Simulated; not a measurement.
**Cu on a SiC(100) slab cut from the P6_3mc phase: a probe moved over the surface at fixed height**

Aim: map the energy of Cu on a SiC(100) slab cut from the P6_3mc phase (16 atoms of substrate and one adsorbate in a 2 × 1 cell) over two coordinates, and find its wells, ridges and stiffness.

Program: an electronic-structure code. Level of theory: DFT PBE+D3(BJ), scalar-relativistic, plane waves, PAW. These are calculated values, not measurements.

5 further runs of the same task are left out: 1 that didn't finish, 4 set aside as unsound or not needed. Runs told in other sessions of the task aren't counted.

## 1. The structure to begin with

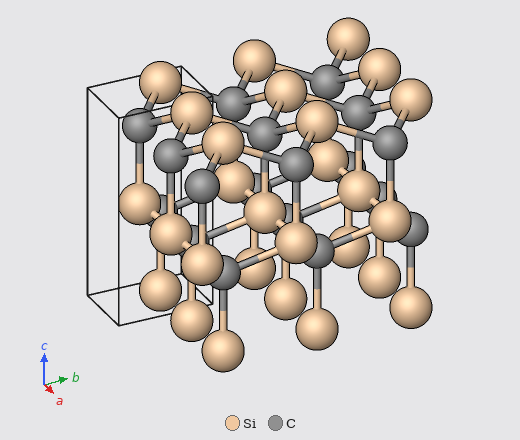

The starting structure, seen slightly off an axis (silicon light orange, carbon grey). 3×3×1 cells are drawn.

Structure file:

```xyz
4
Lattice="3.0700 0.0000 0.0000 -1.5350 2.6587 0.0000 0.0000 0.0000 5.0382" Properties=species:S:1:pos:R:3 pbc="T T T"
Si    0.0000    1.7724    0.0232
Si    1.5350    0.8862    2.5423
C     0.0000    1.7724    1.9165
C     1.5350    0.8862    4.4356
```

It is the result of an earlier relaxation at this level (volume 10.28 Å³/atom; gap on the mesh: 2.27 eV).

## 2. Setting up the map

Atoms count from 1 in the order of the input.

Cu is moved over the surface cell at a fixed height above a rigid substrate; the origin of the map has the adsorbate above C15; the height is held at 3.10 Å.

First coordinate, position of Cu17 along the first surface vector, from above C15: 6 values from 0.000 to 0.833, periodic. Second coordinate, position of Cu17 along the second surface vector, from above C15: 6 values from 0.000 to 0.833, periodic.

Nothing else is relaxed. Points are written as (first, second).

The two vectors of the plane (Å): (3.070, 0.000, 0.000); (0.000, 5.038, 0.000).

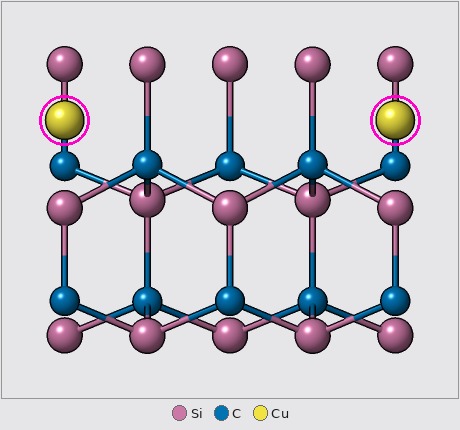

The geometry at (0/6, 4/6) of the map's two axes. Rings mark the moved atoms.

Below, 8 of the grid's runs; all are launched alike.

## 3. Grid point (0/6, 2/6) of the map's two axes

A dipole layer in the vacuum cancels the field that periodic copies would set up if the slab's two faces differ.

input.yaml reads:

```yaml
crystal:
  lattice:
    - [6.1399130002, 0.0, 0.0]
    - [0.0, 5.038179463, 0.0]
    - [0.0, 0.0, 20.5689664841]
  atoms:
    - { symbol: Si, position: [0.0, 0.99540062, 0.1944677193] }
    - { symbol: Si, position: [0.5, 0.99540062, 0.1944677193] }
    - { symbol: C, position: [0.0, 0.61959938, 0.1944677193] }
    - { symbol: C, position: [0.5, 0.61959938, 0.1944677193] }
    - { symbol: Si, position: [0.25, 0.49540062, 0.2375530199] }
    - { symbol: Si, position: [0.75, 0.49540062, 0.2375530199] }
    - { symbol: C, position: [0.25, 0.11959938, 0.2375530199] }
    - { symbol: C, position: [0.75, 0.11959938, 0.2375530199] }
    - { symbol: Si, position: [0.25, 0.993864122, 0.3280224332] }
    - { symbol: Si, position: [0.75, 0.993864122, 0.3280224332] }
    - { symbol: C, position: [0.25, 0.6246697045, 0.3281616961] }
    - { symbol: C, position: [0.75, 0.6246697045, 0.3281616961] }
    - { symbol: Si, position: [0.0, 0.4648708404, 0.3547612937] }
    - { symbol: Si, position: [0.5, 0.4648708404, 0.3547612937] }
    - { symbol: C, position: [0.0, 0.1223800478, 0.3631182194] }
    - { symbol: C, position: [0.5, 0.1223800478, 0.3631182194] }
    - { symbol: Cu, position: [0.0, 0.4557133811, 0.5138307018], spin: 1.0 }
basis:
  ecutwfc: 420
kpoints:
  mp_grid: { grid: [5, 5, 1] }
hamiltonian:
  xc: pbe
  pseudopotentials: { kind: paw, paw: { folder: soft_1 } }
  dispersion: d3bj
scf:
  occupations: { method: gaussian, width: 0.05 }
output:
  forces: true
  eigenvalues: true
  populations: true
magnetization:
  spin_polarized: true
efield:
  axis: 3
  dipole_correction: true
  ramp_width: 0.04
```

On the command line:

```sh
$ dft run input.yaml --threads 4 --pin off --max-ram 12288MiB --backend cpu --events-out ev --progress --plain --runs-dir out
```

What it wrote, cut to the lines that bear on the results:

```text
Warning: RAYON_NUM_THREADS=4 ignored (pool sized by the plan → 4); use --threads N
[...]
Pseudopotentials: kind: paw
Pseudopotential: Si, paw, valence charge 4, recommended cutoff 420 eV (normal), <dir>
Pseudopotential: C, paw, valence charge 4, recommended cutoff 420 eV (normal), <dir>
Pseudopotential: Cu, paw, valence charge 19, recommended cutoff 420 eV (normal), <dir>
Functional definition: PBE
[...]
Crystal: 17 atoms, lattice volume = 636.280 Å³
Basis set: ecut = 420 eV, 12469 PW (Γ), exchange–correlation on 90×72×288 points (8 copies of the dense FFT grid, shifted against one another)
Bands: 59, of which v1, the nominal top of the filled ones, is band 42 counted from 1 (41 counted from 0)
Symmetry: 2 space group operations
k-points: 9 of 25 (time reversal used)
[...]
Starting moments: Σ|m| = 1 μB on 1 of 17 sites
[...]
SCF iter   1: F=—  HF=-13739.638950 eV  |F-HF|=—  |Δ(HF+E_count)|=         —  Δρ=1.80e-1 (↑6.41e-2 ↓1.80e-1)  dr2=6.33e2  dr2_m=2.40e1  M=4.207 μB ∫|m|=4.441 μB  β_m=1.00  ethr=3.10e-3  p=-0.000 e·Å  D=-7.11e-7 V/Å  ΔV_dip=0.00 eV  dr2_dipole=1.43e2  V_vac-E_F(+/−)=5.42/5.42 eV  [...]
spin=Collinear: LDOS preconditioning applied to the charge; magnetization (m = ρ↑ − ρ↓) channel mixes plain (no charge-response kernel on spin).
[...]
spin-set hold released at iteration 8 (site moments contracting): the magnetisation degrees of freedom join the quasi-Newton model from the next iteration; the mixer history was flushed
[...]
Free energy (F): -13712.660724 eV
[...]
E sigma→0 (E₀):  -13712.660718 eV
Entropy (-TS):   -0.000013 eV (-0.001 meV/atom)
Fermi energy:    -0.461524 eV
Dipole field:    D = 0.022487 V/Å  (p = 0.079069 e·Å, saw-weighted, corrected)
Work function:   Φ+ = 4.4983 eV   Φ− = 4.9608 eV
Levels:          The Fermi level and band energies are counted from a zero that moves with the ramp; work functions are not
[...]
--- Forces (eV/Å), atoms counted from 1 ---
  atom   1  Si     0.00000000    -2.22830836     2.12227105
  atom   2  Si     0.00000000    -2.18994872     2.07674954
  atom   3  C      0.00000000     1.27838057     1.30094208
  atom   4  C      0.00000000     1.23036159     1.29045830
  atom   5  Si     0.04592833     0.78737883    -2.46946797
  atom   6  Si    -0.04592833     0.78737883    -2.46946797
  atom   7  C     -0.05301692     0.25218937    -0.91093903
  atom   8  C      0.05301692     0.25218937    -0.91093903
[...]
--- Band table (eV; the first three rows and the last of 18) ---
[...]
--- Löwdin populations: 17 sites ---
  site symbol       q [e]    m [muB]
     0     Si      3.0963    -0.0024
     1     Si      3.1031    -0.0042
     2      C      4.8273     0.0184
     3      C      4.8267     0.0482
     4     Si      3.0143    -0.0003
     5     Si      3.0143    -0.0003
     6      C      4.9001     0.0102
     7      C      4.9001     0.0102
     8     Si      2.9305    -0.0009
     9     Si      2.9305    -0.0009
    10      C      4.9437     0.0093
    11      C      4.9437     0.0093
    12     Si      3.0254    -0.0067
    13     Si      2.9644    -0.0028
    14      C      4.8939     0.1472
    15      C      4.9129     0.0107
    16     Cu     18.9477     0.7431
  spilling = 0.009941 (of n_electrons = 83.000000)
```

Wall time 58 s (4 threads of Arm Neoverse V1, shared host); peak memory 1.4 GiB.

Read from this run: gap on the mesh 0.23 eV (a mesh can miss band crossings, so it may be none); dipole along +c 0.079 e·Å per cell.

## 4. The run at (0/6, 4/6) of the map's two axes

Edit input.yaml of step 3 so:

```diff
@@ -22,3 +22,3 @@
     - { symbol: C, position: [0.5, 0.1223800478, 0.3631182194] }
-    - { symbol: Cu, position: [0.0, 0.4557133811, 0.5138307018], spin: 1.0 }
+    - { symbol: Cu, position: [0.0, 0.7890467144, 0.5138307018], spin: 1.0 }
 basis:
```

On the command line:

```sh
$ dft run input.yaml --threads 4 --pin off --max-ram 12288MiB --backend cpu --events-out ev --progress --plain --runs-dir out
```

What it wrote, cut to the lines that bear on the results:

```text
[...]
SCF converged after 24 iterations
Magnetization: 1.0000 μB (42.0000 up, 41.0000 down)
Absolute magnetization: 1.0688 μB (∫|ρ↑−ρ↓|, with the PAW one-centre terms)
Spin contamination: 0.0029 ħ² per cell (⟨S²⟩ above its minimum at these occupations)
[...]
Free energy (F): -13712.554953 eV
[...]
E sigma→0 (E₀):  -13712.554952 eV
Entropy (-TS):   -0.000002 eV (-0.000 meV/atom)
Fermi energy:    -0.419851 eV
Dipole field:    D = 0.020129 V/Å  (p = 0.070781 e·Å, saw-weighted, corrected)
Work function:   Φ+ = 4.4958 eV   Φ− = 4.9098 eV
Levels:          The Fermi level and band energies are counted from a zero that moves with the ramp; work functions are not
[...]
--- Forces (eV/Å), atoms counted from 1 ---
  atom   1  Si     0.00000000    -2.21967854     2.14780627
  atom   2  Si     0.00000000    -2.19261613     2.09605803
[...]
  atom   5  Si     0.03063739     0.76726140    -2.49002737
  atom   6  Si    -0.03063739     0.76726140    -2.49002737
  atom   7  C     -0.02697830     0.23578730    -0.91963310
  atom   8  C      0.02697830     0.23578730    -0.91963310
[...]
--- Band table (eV; the first three rows and the last of 18) ---
[...]
--- Löwdin populations: 17 sites ---
  site symbol       q [e]    m [muB]
     0     Si      3.0954     0.0067
     1     Si      3.1004     0.0344
     2      C      4.8286     0.0077
     3      C      4.8277     0.0079
     4     Si      3.0147     0.0019
     5     Si      3.0147     0.0019
     6      C      4.9018     0.0037
     7      C      4.9018     0.0037
     8     Si      2.9319    -0.0000
     9     Si      2.9319    -0.0000
    10      C      4.9428     0.0072
    11      C      4.9428     0.0072
    12     Si      3.0020     0.0349
    13     Si      2.9621    -0.0017
    14      C      4.9140     0.0640
    15      C      4.9149     0.0084
    16     Cu     18.9497     0.8024
  spilling = 0.009914 (of n_electrons = 83.000000)
```

It took 58 s on 4 threads of Arm Neoverse V1, shared host; peak memory 1.4 GiB.

From the log: gap on the mesh 0.27 eV (a mesh can miss band crossings, so it may be none); dipole along +c 0.071 e·Å per cell.

## 5. The run at (0/6, 1/6) of the map's two axes

Edit input.yaml of step 4 so:

```diff
@@ -22,3 +22,3 @@
     - { symbol: C, position: [0.5, 0.1223800478, 0.3631182194] }
-    - { symbol: Cu, position: [0.0, 0.7890467144, 0.5138307018], spin: 1.0 }
+    - { symbol: Cu, position: [0.0, 0.2890467144, 0.5138307018], spin: 1.0 }
 basis:
```

On the command line:

```sh
$ dft run input.yaml --threads 4 --pin off --max-ram 12288MiB --backend cpu --events-out ev --progress --plain --runs-dir out
```

What it wrote, cut to the lines that bear on the results:

```text
[...]
SCF converged after 23 iterations
Magnetization: 0.9950 μB (41.9975 up, 41.0025 down)
Absolute magnetization: 1.0719 μB (∫|ρ↑−ρ↓|, with the PAW one-centre terms)
Spin contamination: 0.0039 ħ² per cell (⟨S²⟩ above its minimum at these occupations)
[...]
Free energy (F): -13712.635367 eV
[...]
E sigma→0 (E₀):  -13712.635160 eV
Entropy (-TS):   -0.000413 eV (-0.024 meV/atom)
Fermi energy:    -0.250661 eV
Dipole field:    D = 0.013570 V/Å  (p = 0.047718 e·Å, saw-weighted, corrected)
Work function:   Φ+ = 4.4342 eV   Φ− = 4.7134 eV
Levels:          The Fermi level and band energies are counted from a zero that moves with the ramp; work functions are not
[...]
--- Forces (eV/Å), atoms counted from 1 ---
  atom   1  Si     0.00000000    -2.22689247     2.13420464
  atom   2  Si     0.00000000    -2.12359061     2.00372795
[...]
  atom   5  Si     0.05992039     0.76118080    -2.54060541
  atom   6  Si    -0.05992039     0.76118080    -2.54060541
  atom   7  C     -0.06874690     0.24749977    -0.83998130
  atom   8  C      0.06874690     0.24749977    -0.83998130
[...]
--- Band table (eV; the first three rows and the last of 18) ---
[...]
--- Löwdin populations: 17 sites ---
  site symbol       q [e]    m [muB]
     0     Si      3.0940     0.0076
     1     Si      3.1083     0.0623
     2      C      4.8280     0.0087
     3      C      4.8294     0.0195
     4     Si      3.0145     0.0013
     5     Si      3.0145     0.0013
     6      C      4.9011     0.0055
     7      C      4.9011     0.0055
     8     Si      2.9308     0.0028
     9     Si      2.9308     0.0028
    10      C      4.9448     0.0041
    11      C      4.9448     0.0041
    12     Si      2.9947    -0.0067
    13     Si      2.9636    -0.0010
    14      C      4.9108     0.1118
    15      C      4.9146     0.0089
    16     Cu     18.9431     0.7413
  spilling = 0.010014 (of n_electrons = 83.000000)
```

It took 59 s on 4 threads of Arm Neoverse V1, shared host; peak memory 1.5 GiB.

This gives gap on the mesh 0.13 eV (a mesh can miss band crossings, so it may be none); dipole along +c 0.048 e·Å per cell.

## 6. Point (3/6, 0/6) of the map's two axes

Edit input.yaml of step 5 so:

```diff
@@ -22,3 +22,3 @@
     - { symbol: C, position: [0.5, 0.1223800478, 0.3631182194] }
-    - { symbol: Cu, position: [0.0, 0.2890467144, 0.5138307018], spin: 1.0 }
+    - { symbol: Cu, position: [0.25, 0.1223800478, 0.5138307018], spin: 1.0 }
 basis:
```

On the command line:

```sh
$ dft run input.yaml --threads 4 --pin off --max-ram 12288MiB --backend cpu --events-out ev --progress --plain --runs-dir out
```

What it wrote, cut to the lines that bear on the results:

```text
[...]
SCF converged after 23 iterations
Magnetization: 0.9994 μB (41.9997 up, 41.0003 down)
Absolute magnetization: 1.0982 μB (∫|ρ↑−ρ↓|, with the PAW one-centre terms)
Spin contamination: 0.0054 ħ² per cell (⟨S²⟩ above its minimum at these occupations)
[...]
Free energy (F): -13712.505016 eV
[...]
E sigma→0 (E₀):  -13712.503528 eV
Entropy (-TS):   -0.002976 eV (-0.175 meV/atom)
Fermi energy:    -0.219777 eV
Dipole field:    D = 0.009654 V/Å  (p = 0.033946 e·Å, saw-weighted, corrected)
Work function:   Φ+ = 4.4792 eV   Φ− = 4.6778 eV
Levels:          The Fermi level and band energies are counted from a zero that moves with the ramp; work functions are not
[...]
--- Forces (eV/Å), atoms counted from 1 ---
  atom   1  Si    -0.02332220    -2.16067436     2.03590307
  atom   2  Si     0.02332220    -2.16067436     2.03590307
[...]
  atom   5  Si     0.00000000     0.72720602    -2.58108261
  atom   6  Si     0.00000000     0.72330583    -2.58371709
  atom   7  C      0.00000000     0.24072866    -0.82943121
  atom   8  C      0.00000000     0.23723955    -0.76641743
[...]
--- Band table (eV; the first three rows and the last of 18) ---
[...]
--- Löwdin populations: 17 sites ---
  site symbol       q [e]    m [muB]
     0     Si      3.1028     0.0665
     1     Si      3.1028     0.0665
     2      C      4.8286    -0.0055
     3      C      4.8286    -0.0055
     4     Si      3.0153     0.0034
     5     Si      3.0144     0.0021
     6      C      4.9020     0.0020
     7      C      4.9022     0.0029
     8     Si      2.9356     0.0007
     9     Si      2.9297     0.0071
    10      C      4.9437     0.0014
    11      C      4.9445     0.0003
    12     Si      2.9682    -0.0002
    13     Si      2.9682    -0.0002
    14      C      4.9192     0.0336
    15      C      4.9192     0.0336
    16     Cu     18.9481     0.7799
  spilling = 0.009965 (of n_electrons = 83.000000)
```

Run time: 55 s. Hardware: 4 threads of Arm Neoverse V1, shared host; peak memory 1.5 GiB.

Read from this run: work function 4.48 eV (top face), 4.68 eV (bottom face); gap on the mesh 0.08 eV, too small against the smearing to count; dipole along +c 0.034 e·Å per cell.

## 7. The run at (0/6, 5/6) of the map's two axes

Edit input.yaml of step 6 so:

```diff
@@ -22,3 +22,3 @@
     - { symbol: C, position: [0.5, 0.1223800478, 0.3631182194] }
-    - { symbol: Cu, position: [0.25, 0.1223800478, 0.5138307018], spin: 1.0 }
+    - { symbol: Cu, position: [0.0, 0.9557133811, 0.5138307018], spin: 1.0 }
 basis:
```

On the command line:

```sh
$ dft run input.yaml --threads 4 --pin off --max-ram 12288MiB --backend cpu --events-out ev --progress --plain --runs-dir out
```

What it wrote, cut to the lines that bear on the results:

```text
Warning: RAYON_NUM_THREADS=4 ignored (pool sized by the plan → 4); use --threads N
[...]
[... 5 set-up lines as earlier in the session ...]
[...]
Crystal: 17 atoms, lattice volume = 636.280 Å³
Basis set: ecut = 420 eV, 12469 PW (Γ), exchange–correlation on 90×72×288 points (8 copies of the dense FFT grid, shifted against one another)
Bands: 59, of which v1, the nominal top of the filled ones, is band 42 counted from 1 (41 counted from 0)
[... 1 set-up line as earlier in the session ...]
k-points: 9 of 25 (time reversal used)
[...]
Starting moments: Σ|m| = 1 μB on 1 of 17 sites
[...]
  atom   4  C      0.00000000     1.20830710     1.34549814
  atom   5  Si     0.03573117     0.73860323    -2.54323513
  atom   6  Si    -0.03573117     0.73860323    -2.54323513
  atom   7  C     -0.05423201     0.23561915    -0.83643540
  atom   8  C      0.05423201     0.23561915    -0.83643540
[...]
--- Band table (eV; the first three rows and the last of 18) ---
[...]
--- Löwdin populations: 17 sites ---
  site symbol       q [e]    m [muB]
     0     Si      3.0931     0.0108
     1     Si      3.1089     0.1061
     2      C      4.8289     0.0034
     3      C      4.8272    -0.0233
     4     Si      3.0152     0.0040
     5     Si      3.0152     0.0040
     6      C      4.9026     0.0014
     7      C      4.9026     0.0014
     8     Si      2.9311     0.0024
     9     Si      2.9311     0.0024
    10      C      4.9431     0.0017
    11      C      4.9431     0.0017
    12     Si      2.9804     0.0441
    13     Si      2.9614    -0.0005
    14      C      4.9242     0.0410
    15      C      4.9161     0.0095
    16     Cu     18.9496     0.7780
  spilling = 0.009956 (of n_electrons = 83.000000)
```

It took 58 s on 4 threads of Arm Neoverse V1, shared host; peak memory 1.4 GiB.

This gives gap on the mesh 0.25 eV (a mesh can miss band crossings, so it may be none); dipole along +c 0.040 e·Å per cell.

## 8. Grid point (3/6, 2/6) of the map's two axes

Edit input.yaml of step 7 so:

```diff
@@ -22,3 +22,3 @@
     - { symbol: C, position: [0.5, 0.1223800478, 0.3631182194] }
-    - { symbol: Cu, position: [0.0, 0.9557133811, 0.5138307018], spin: 1.0 }
+    - { symbol: Cu, position: [0.25, 0.4557133811, 0.5138307018], spin: 1.0 }
 basis:
@@ -37,2 +37,6 @@
   populations: true
+  write_density: true
+  write_potential: true
+  elf: true
+  volumetric_format: npy
 magnetization:
```

On the command line:

```sh
$ dft run input.yaml --threads 4 --pin off --max-ram 12288MiB --backend cpu --events-out ev --progress --plain --runs-dir out
```

What it wrote, cut to the lines that bear on the results:

```text
[...]
WARN: The output density's exchange-correlation potential varies sharply where the density is thin. Do not read a vacuum level from v_tot or v_xc, or from such a field of the output density. On a cell that repeats whose density bears no net charge and no dipole along the vacuum's axis use [...]
SCF converged after 22 iterations
Magnetization: 0.9997 μB (41.9998 up, 41.0002 down)
Absolute magnetization: 1.1064 μB (∫|ρ↑−ρ↓|, with the PAW one-centre terms)
Spin contamination: 0.0039 ħ² per cell (⟨S²⟩ above its minimum at these occupations)
[...]
Free energy (F): -13712.562534 eV
[...]
E sigma→0 (E₀):  -13712.562515 eV
Entropy (-TS):   -0.000038 eV (-0.002 meV/atom)
Fermi energy:    -0.477601 eV
Dipole field:    D = 0.018779 V/Å  (p = 0.066034 e·Å, saw-weighted, corrected)
Work function:   Φ+ = 4.5647 eV   Φ− = 4.9510 eV
Levels:          The Fermi level and band energies are counted from a zero that moves with the ramp; work functions are not
[...]
  atom   2  Si    -0.00236031    -2.21164830     2.10517148
  atom   3  C     -0.00999373     1.25729140     1.29635096
  atom   4  C      0.00999373     1.25729140     1.29635096
  atom   5  Si     0.00000000     0.79306254    -2.45838759
  atom   6  Si     0.00000000     0.76402329    -2.49516563
  atom   7  C      0.00000000     0.24743137    -0.93209564
  atom   8  C      0.00000000     0.24544202    -0.91268861
[...]
--- Band table (eV; the first three rows and the last of 18) ---
[...]
--- Löwdin populations: 17 sites ---
  site symbol       q [e]    m [muB]
     0     Si      3.0990    -0.0001
     1     Si      3.0990    -0.0001
     2      C      4.8275     0.0271
     3      C      4.8275     0.0271
     4     Si      3.0155     0.0004
     5     Si      3.0131    -0.0008
     6      C      4.8996     0.0104
     7      C      4.9007     0.0062
     8     Si      2.9306    -0.0015
     9     Si      2.9306     0.0004
    10      C      4.9424     0.0140
    11      C      4.9445     0.0052
    12     Si      2.9916    -0.0053
    13     Si      2.9916    -0.0053
    14      C      4.9047     0.0600
    15      C      4.9047     0.0600
    16     Cu     18.9537     0.7919
  spilling = 0.009924 (of n_electrons = 83.000000)
```

Run time: 64 s. Hardware: 4 threads of Arm Neoverse V1, shared host; peak memory 1.5 GiB.

From the log: gap on the mesh 0.20 eV (a mesh can miss band crossings, so it may be none); dipole along +c 0.066 e·Å per cell.

Per atom:

| atom | moment in the atom's sphere (μB) | Löwdin electrons |
| --- | --- | --- |
| Si1 | 0.00 | 3.10 |
| Si2 | 0.00 | 3.10 |
| C3 | 0.01 | 4.83 |
| C4 | 0.01 | 4.83 |
| Si5 | 0.00 | 3.02 |
| Si6 | 0.00 | 3.01 |
| C7 | 0.01 | 4.90 |
| C8 | 0.00 | 4.90 |
| Si9 | 0.00 | 2.93 |
| Si10 | 0.00 | 2.93 |
| C11 | 0.01 | 4.94 |
| C12 | 0.00 | 4.94 |
| Si13 | 0.00 | 2.99 |
| Si14 | 0.00 | 2.99 |
| C15 | 0.03 | 4.90 |
| C16 | 0.03 | 4.90 |
| Cu17 | 0.51 | 18.95 |

The Löwdin counts miss 0.82 of the 83 electrons, which the atomic orbitals do not span, so they are no charges.

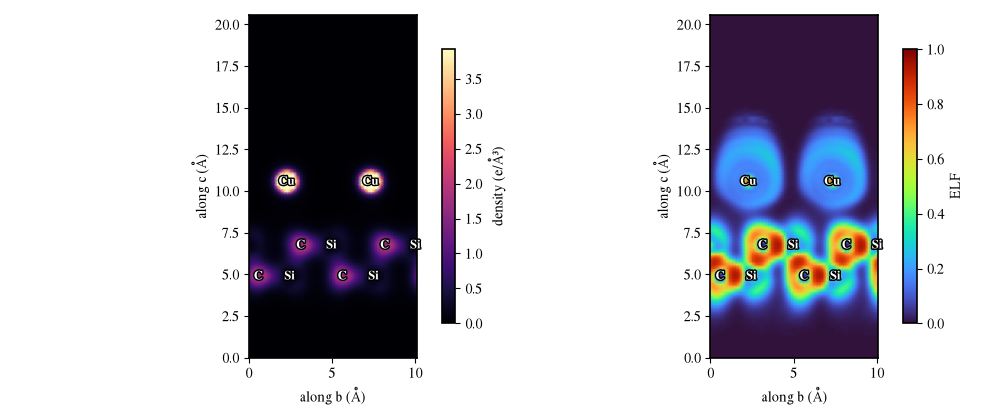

Density (left) and ELF (right) in a lattice plane of the grid's cell (edges 5.04 and 20.57 Å, at 0.250 of the third edge), which holds Si and C and Cu. Only atoms in the plane are labelled; the density scale stops at 3.92 e/Å³. Both are smooth fields of the valence electrons: close to the nuclei they are not physical.

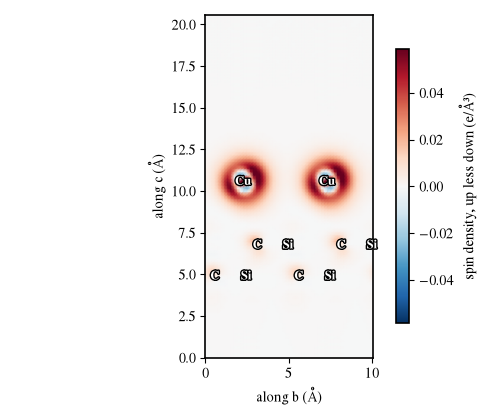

Spin density in a lattice plane of the grid's cell (edges 5.04 and 20.57 Å, at 0.250 of the third edge), which holds Si and C and Cu.

The highest ELF values outside the cores: 0.94 on the C–Si line, 0.9 Å from C; 0.90 between the atoms, 0.9 Å from Si.

[end of part 1 of 2]
